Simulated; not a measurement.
# Structure of CaC₂

CaC₂ (space group Immm, No. 71), with a = 3.748 Å, b = 4.800 Å and c = 5.215 Å. Cell and atoms were relaxed with PBEsol.

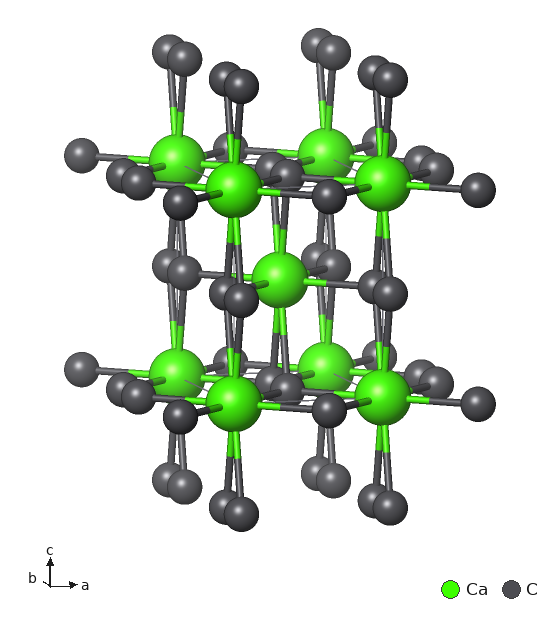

Atoms beyond the cell are drawn where they complete the neighbours of those inside.

Around each Ca lie eight C, 2.58–2.68 Å away. Each C is bound to one C and four Ca. The bonds link all atoms into one three-dimensional net.

The conventional cell holds 2 formula units in 93.8 Å³, which makes a density of 2.27 g/cm³. Whether CaC₂ takes this structure at room conditions isn't tested here.

Measured cost: 17 s on 4 threads of Arm Neoverse V2, shared host (cell relaxation, PBEsol, CaC2, 3 atoms, k-mesh 12×12×12, cutoff 420 eV).
